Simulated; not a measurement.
Single-point calculation, with input and output: Fe3Co (part 1 of 2)

The run: single-point calculation of Fe3Co (P4/mmm, 4 atoms in the cell). Method and program: DFT r2SCAN, scalar-relativistic, plane waves, PAW, spin-polarised.

The structure derives from a Materials Project entry. It belongs to a series of runs on one base structure; here: small parallel starting moments. Figures and captions count atoms from 1; the log counts them from 0 in places.

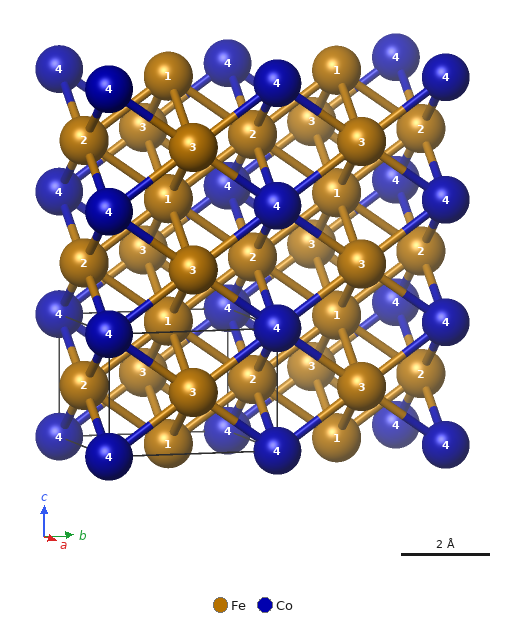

Fig. 1: The structure as given in the input (ball-and-stick view of the cell of the calculation, repeated 1 × 2 × 3, seen slightly off an axis; atoms are numbered from 1 in the order of the input). An atom can appear more than once, as a periodic image.

## Input file
```yaml
crystal:
  lattice:
    - [4.023579445, 0.0, 0.0]
    - [0.0, 4.023579445, 0.0]
    - [0.0, 0.0, 2.82770517]
  atoms:
    - { symbol: Fe, position: [0.5, 0.5, 0.0], spin: 0.5 }
    - { symbol: Fe, position: [0.5, 0.0, 0.5], spin: 0.5 }
    - { symbol: Fe, position: [0.0, 0.5, 0.5], spin: 0.5 }
    - { symbol: Co, position: [0.0, 0.0, 0.0], spin: 0.5 }
basis:
  ecutwfc: 500
kpoints:
  mp_grid: { grid: [10, 10, 14] }
hamiltonian:
  xc: r2scan
scf:
  occupations: { method: gaussian, width: 0.1 }
  lower_state_search: "off"
output:
  forces: true
  stress: true
  eigenvalues: true
  populations: true
  write_density: true
  write_potential: true
  elf: true
  volumetric_format: npy
magnetization:
  spin_polarized: true
```

Hardware: 1 thread of Intel Xeon @ 2.90GHz (Ice Lake), 16 GiB of memory available, shared host.

Command:
```bash
dft run input.yaml --threads 1 --pin off --max-ram 2560MiB --backend cpu --events-out ev --progress --plain --runs-dir out
```

## The program's output
```
Engine: dft, x86_64-unknown-linux-gnu
Pseudopotentials: kind: paw
Pseudopotential: Fe, paw, valence charge 16, recommended cutoff 500 eV (meta_gga), Fe.paw
Pseudopotential: Co, paw, valence charge 17, recommended cutoff 500 eV (meta_gga), Co.paw
Functional definition: r2SCAN
  parameter k0 = 0.174
  parameter k1 = 0.065
  parameter a1 = 4.9479
  exchange = r2scan_x(k0 = k0, k1 = k1, a1 = a1)
  correlation = r2scan_c
Crystal: 4 atoms, lattice volume = 45.778 Å³
Basis set: ecut = 500 eV, 1163 PW (Γ), exchange–correlation on 120×120×96 points (64 copies of the dense FFT grid, shifted against one another)
Bands: 41, of which v1, the nominal top of the filled ones, is band 33 counted from 1 (32 counted from 0)
Symmetry: 16 space group operations
Space group: P4/mmm (ITA 123), of the structure as read, at distance tolerance 3.6e-5 Å
Magnetic group: BNS 123.339 (UNI 999), of the structure as read, at distance tolerance 3.6e-5 Å
k-points: 168 of 1400
Non-local potential: Fe, projectors of the file, l = 0: 3, l = 1: 2, l = 2: 3, l = 3: 1
Non-local potential: Co, projectors of the file, l = 0: 3, l = 1: 2, l = 2: 3, l = 3: 1
PAW form: soft (Blöchl's): semilocal exchange-correlation on the pseudo side does not see the compensation charge
PAW frozen core: Fe, regenerated for the run's functional (the file was generated under x = pbe(κ = 0.804, μ = 0.2195149727645171), c = pbe(β = 0.06672455060314922))
PAW frozen core: Co, regenerated for the run's functional (the file was generated under x = pbe(κ = 0.804, μ = 0.2195149727645171), c = pbe(β = 0.06672455060314922))
PAW one-centre angular grid: Fe, 590 points (default); XC on 160 Gauss nodes
PAW one-centre angular grid: Co, 590 points (default); XC on 160 Gauss nodes
Initial density: superposition of atomic densities (chi_scale 0.1, normalization cell)
Starting moments: Σ|m| = 2 μB on 4 of 4 sites
Initial wavefunctions: pseudopotential atomic-orbital guess
Functional: x = r2scan, c = r2scan; τ floored in thin density (d = 2e-4 eV/Å³)
SCF iter   1: F=-18578.443887 eV  HF=-18585.422843 eV  |F-HF|=6.98e0  |Δ(HF+E_count)|=         —  Δρ=1.10e-1 (↑5.34e-2 ↓1.10e-1)  dr2=8.50e0  dr2_τ=4.02e-2  dr2_m=8.66e-1  M=3.034 μB ∫|m|=3.056 μB  β_m=1.00  ethr=3.10e-3  ⟨swp⟩=5.4  Hψ=44195  notcnv=0
preconditioner: auto → Kerker (q_TF=auto, 2.892 Å⁻¹)  [metal: Δε(μ)=0.000 eV  Ē_g=4.993 eV  σ=0.100 eV  W_gap=0.00  n_scr=18 (ndim 8)  ℏωp=31.5 eV  f_vac=0.000  D(μ)=11.92/eV (n_scr^D=258)]
spin=Collinear: Kerker preconditioning applied to the charge; magnetization (m = ρ↑ − ρ↓) channel mixes plain (no charge-response kernel on spin).
SCF iter   2: F=-18524.056880 eV  HF=-18586.996415 eV  |F-HF|=6.29e1  |Δ(HF+E_count)|=    1.57e0  Δρ=2.38e-1 (↑1.81e-1 ↓2.38e-1)  dr2=6.89e1  dr2_τ=1.66e-1  dr2_m=1.80e0  M=4.663 μB ∫|m|=4.767 μB  β_m=1.00  ethr=3.10e-3  ⟨swp⟩=3.5  Hψ=32875  notcnv=0  defer=361  κ⁻¹=1.0e0(r=1)
SCF iter   3: F=-18587.068729 eV  HF=-18585.467937 eV  |F-HF|=1.60e0  |Δ(HF+E_count)|=    1.53e0  Δρ=7.62e-2 (↑5.85e-2 ↓7.62e-2)  dr2=5.55e-1  dr2_τ=4.99e-1  dr2_m=1.77e0  M=6.367 μB ∫|m|=6.550 μB  β_m=1.00  ethr=3.10e-3  ⟨swp⟩=3.1  Hψ=29762  notcnv=0  defer=356  κ⁻¹=1.6e-3(r=2)
SCF iter   4: F=-18588.231152 eV  HF=-18585.474583 eV  |F-HF|=2.76e0  |Δ(HF+E_count)|=   6.65e-3  Δρ=4.37e-2 (↑3.96e-2 ↓4.37e-2)  dr2=4.23e-2  dr2_τ=1.34e-2  dr2_m=7.02e-1  M=7.449 μB ∫|m|=7.752 μB  β_m=1.00  ethr=8.54e-4  ⟨swp⟩=2.4  Hψ=28289  notcnv=0  defer=345  κ⁻¹=4.4e-5(r=3)
SCF iter   5: F=-18588.756617 eV  HF=-18586.108314 eV  |F-HF|=2.65e0  |Δ(HF+E_count)|=   6.34e-1  Δρ=3.69e-2 (↑3.56e-2 ↓3.69e-2)  dr2=1.21e-1  dr2_τ=6.40e-3  dr2_m=5.07e-1  M=8.340 μB ∫|m|=8.764 μB  β_m=1.00  ethr=6.50e-5  ⟨swp⟩=2.0  Hψ=28138  notcnv=0  defer=344  κ⁻¹=3.0e-5(r=4)
SCF iter   6: F=-18588.785395 eV  HF=-18586.836255 eV  |F-HF|=1.95e0  |Δ(HF+E_count)|=   7.28e-1  Δρ=3.12e-2 (↑2.76e-2 ↓3.12e-2)  dr2=5.15e-1  dr2_τ=4.41e-3  dr2_m=2.35e-1  M=8.843 μB ∫|m|=9.406 μB  β_m=1.00  ethr=6.50e-5  ⟨swp⟩=2.0  Hψ=28110  notcnv=0  defer=362  κ⁻¹=1.5e-6(r=5)
SCF iter   7: F=-18588.548887 eV  HF=-18587.634592 eV  |F-HF|=9.14e-1  |Δ(HF+E_count)|=   7.98e-1  Δρ=2.92e-2 (↑2.58e-2 ↓2.92e-2)  dr2=9.89e-1  dr2_τ=4.88e-3  dr2_m=8.02e-2  M=9.029 μB ∫|m|=9.739 μB  β_m=1.20  ethr=6.50e-5  ⟨swp⟩=2.0  Hψ=28555  notcnv=0  defer=395
Mixer restart at iter 7: flushing history
spin-set hold released at iteration 7 (site moments contracting): the magnetisation degrees of freedom join the quasi-Newton model from the next iteration; the mixer history was flushed
SCF iter   8: F=-18588.543550 eV  HF=-18588.238507 eV  |F-HF|=3.05e-1  |Δ(HF+E_count)|=   6.04e-1  Δρ=4.44e-2 (↑1.49e-2 ↓4.44e-2)  dr2=1.04e0  dr2_τ=7.04e-3  dr2_m=1.65e-1  M=9.211 μB ∫|m|=10.037 μB  β_m=1.20  ethr=6.50e-5  ⟨swp⟩=3.1  Hψ=31379  notcnv=0  defer=419  κ⁻¹=1.0e0(r=1)
SCF iter   9: F=-18589.541297 eV  HF=-18588.502595 eV  |F-HF|=1.04e0  |Δ(HF+E_count)|=   2.64e-1  Δρ=1.17e-2 (↑1.17e-2 ↓1.07e-2)  dr2=3.73e-2  dr2_τ=7.97e-4  dr2_m=2.85e-2  M=9.295 μB ∫|m|=10.172 μB  β_m=1.20  ethr=6.50e-5  ⟨swp⟩=2.5  Hψ=30195  notcnv=0  defer=472  κ⁻¹=6.1e-3(r=2)
SCF iter  10: F=-18589.619751 eV  HF=-18588.995524 eV  |F-HF|=6.24e-1  |Δ(HF+E_count)|=   4.93e-1  Δρ=7.98e-3 (↑7.98e-3 ↓6.63e-3)  dr2=3.36e-2  dr2_τ=3.31e-4  dr2_m=9.20e-3  M=9.445 μB ∫|m|=10.432 μB  β_m=1.20  ethr=5.73e-5  ⟨swp⟩=2.0  Hψ=27914  notcnv=0  defer=472  κ⁻¹=1.9e-3(r=3)
SCF iter  11: F=-18589.713934 eV  HF=-18589.612714 eV  |F-HF|=1.01e-1  |Δ(HF+E_count)|=   6.17e-1  Δρ=5.04e-3 (↑2.07e-3 ↓5.04e-3)  dr2=1.64e-2  dr2_τ=1.35e-4  dr2_m=1.82e-3  M=9.669 μB ∫|m|=10.842 μB  β_m=1.20  ethr=5.17e-5  ⟨swp⟩=2.4  Hψ=28734  notcnv=0  defer=473  κ⁻¹=6.8e-4(r=4)
SCF iter  12: F=-18589.726953 eV  HF=-18589.657678 eV  |F-HF|=6.93e-2  |Δ(HF+E_count)|=   4.50e-2  Δρ=2.60e-3 (↑1.94e-3 ↓2.60e-3)  dr2=4.98e-3  dr2_τ=5.60e-5  dr2_m=4.93e-4  M=9.686 μB ∫|m|=10.870 μB  β_m=1.20  ethr=2.52e-5  ⟨swp⟩=2.0  Hψ=17744  notcnv=0  defer=468  κ⁻¹=1.1e-4(r=5)
SCF iter  13: F=-18589.735100 eV  HF=-18589.730582 eV  |F-HF|=4.52e-3  |Δ(HF+E_count)|=   7.29e-2  Δρ=2.35e-3 (↑1.56e-3 ↓2.35e-3)  dr2=5.23e-3  dr2_τ=2.99e-5  dr2_m=5.07e-4  M=9.764 μB ∫|m|=11.011 μB  β_m=1.20  ethr=7.66e-6  ⟨swp⟩=2.0  Hψ=27185  notcnv=0  defer=468  κ⁻¹=1.6e-5(r=6)
SCF iter  14: F=-18589.738536 eV  HF=-18589.735873 eV  |F-HF|=2.66e-3  |Δ(HF+E_count)|=   5.29e-3  Δρ=1.92e-3 (↑1.92e-3 ↓1.75e-3)  dr2=6.48e-4  dr2_τ=2.84e-5  dr2_m=1.13e-3  M=9.756 μB ∫|m|=10.983 μB  β_m=1.20  ethr=7.66e-6  ⟨swp⟩=2.0  Hψ=26414  notcnv=0  defer=468  κ⁻¹=1.2e-5(r=7)
SCF iter  15: F=-18589.739428 eV  HF=-18589.738157 eV  |F-HF|=1.27e-3  |Δ(HF+E_count)|=   2.28e-3  Δρ=7.71e-4 (↑6.15e-4 ↓7.71e-4)  dr2=1.64e-4  dr2_τ=4.48e-6  dr2_m=1.15e-4  M=9.769 μB ∫|m|=11.005 μB  β_m=1.20  ethr=9.97e-7  ⟨swp⟩=2.0  Hψ=23971  notcnv=0  defer=467  κ⁻¹=3.7e-6(r=8)
SCF iter  16: F=-18589.739408 eV  HF=-18589.738707 eV  |F-HF|=7.01e-4  |Δ(HF+E_count)|=   5.49e-4  Δρ=8.58e-4 (↑7.13e-4 ↓8.58e-4)  dr2=2.61e-4  dr2_τ=3.84e-6  dr2_m=1.51e-4  M=9.771 μB ∫|m|=11.009 μB  β_m=1.20  ethr=2.52e-7  ⟨swp⟩=2.0  Hψ=24210  notcnv=0  defer=467  κ⁻¹=6.5e-6(r=8)
SCF iter  17: F=-18589.739673 eV  HF=-18589.739435 eV  |F-HF|=2.38e-4  |Δ(HF+E_count)|=   7.28e-4  Δρ=2.13e-4 (↑2.13e-4 ↓1.95e-4)  dr2=1.62e-5  dr2_τ=2.99e-7  dr2_m=9.05e-6  M=9.777 μB ∫|m|=11.022 μB  β_m=1.20  ethr=2.52e-7  ⟨swp⟩=2.0  Hψ=25400  notcnv=0  defer=467  κ⁻¹=1.2e-4(r=8)
SCF iter  18: F=-18589.739719 eV  HF=-18589.739716 eV  |F-HF|=2.11e-6  |Δ(HF+E_count)|=   2.81e-4  Δρ=1.39e-4 (↑7.84e-5 ↓1.39e-4)  dr2=8.64e-6  dr2_τ=1.91e-7  dr2_m=7.03e-7  M=9.783 μB ∫|m|=11.032 μB  β_m=1.20  ethr=2.49e-8  ⟨swp⟩=2.4  Hψ=24694  notcnv=0  defer=468  κ⁻¹=1.0e-5(r=8)
SCF iter  19: F=-18589.739719 eV  HF=-18589.739721 eV  |F-HF|=1.83e-6  |Δ(HF+E_count)|=   4.41e-6  Δρ=1.18e-4 (↑5.67e-5 ↓1.18e-4)  dr2=7.55e-6  dr2_τ=9.08e-8  dr2_m=7.43e-7  M=9.783 μB ∫|m|=11.032 μB  β_m=1.20  ethr=1.33e-8  ⟨swp⟩=2.0  Hψ=23263  notcnv=0  defer=468  κ⁻¹=3.0e-5(r=8)
SCF iter  20: F=-18589.739722 eV  HF=-18589.739720 eV  |F-HF|=1.79e-6  |Δ(HF+E_count)|=   6.05e-7  Δρ=3.25e-5 (↑3.00e-5 ↓3.25e-5)  dr2=9.73e-7  dr2_τ=1.36e-8  dr2_m=6.27e-8  M=9.782 μB ∫|m|=11.031 μB  β_m=1.20  ethr=1.16e-8  ⟨swp⟩=2.0  Hψ=24200  notcnv=0  defer=468  κ⁻¹=9.5e-6(r=8)
SCF iter  21: F=-18589.739722 eV  HF=-18589.739718 eV  |F-HF|=4.17e-6  |Δ(HF+E_count)|=   2.02e-6  Δρ=2.98e-5 (↑2.94e-5 ↓2.98e-5)  dr2=3.68e-7  dr2_τ=9.43e-9  dr2_m=6.48e-8  M=9.782 μB ∫|m|=11.031 μB  β_m=1.20  ethr=1.50e-9  ⟨swp⟩=2.3  Hψ=20312  notcnv=0  defer=468  κ⁻¹=7.8e-6(r=8)
SCF iter  22: F=-18589.739723 eV  HF=-18589.739721 eV  |F-HF|=1.91e-6  |Δ(HF+E_count)|=   2.61e-6  Δρ=1.60e-5 (↑1.60e-5 ↓1.56e-5)  dr2=1.20e-7  dr2_τ=2.36e-9  dr2_m=2.71e-8  M=9.782 μB ∫|m|=11.031 μB  β_m=1.20  ethr=5.66e-10  ⟨swp⟩=2.0  Hψ=24211  notcnv=0  defer=468  κ⁻¹=3.8e-5(r=8)
SCF iter  23: F=-18589.739723 eV  HF=-18589.739723 eV  |F-HF|=1.69e-7  |Δ(HF+E_count)|=   2.04e-6  Δρ=7.73e-6 (↑5.53e-6 ↓7.73e-6)  dr2=2.75e-8  dr2_τ=6.05e-10  dr2_m=2.69e-9  M=9.782 μB ∫|m|=11.032 μB  β_m=1.20  ethr=1.54e-10  ⟨swp⟩=12.0  Hψ=103050  notcnv=0  κ⁻¹=2.0e-5(r=8)
SCF iter  24: F=-18589.739723 eV  HF=-18589.739723 eV  |F-HF|=5.62e-8  |Δ(HF+E_count)|=   1.36e-7  Δρ=5.19e-6 (↑3.61e-6 ↓5.19e-6)  dr2=1.28e-8  dr2_τ=2.45e-10  dr2_m=1.07e-9  M=9.782 μB ∫|m|=11.032 μB  ethr=4.23e-11  ⟨swp⟩=7.4  Hψ=80961  notcnv=0
SCF 1 converged in 24 iterations: F = -18589.739723 eV  dr2 = 1.28e-8
  greatest PAW one-centre occupation: 1.005 electrons in one spin orbital (limit 2), on the Fe atom at site 2 (counted from 0), in its partial waves of l = 1
```

Timing: the r2SCAN single point behind this (4 atoms in its input) took 1.9 min (wall time) on one thread of Intel Xeon Platinum 8375C (Ice Lake). The machine was shared, and the program was a development build.
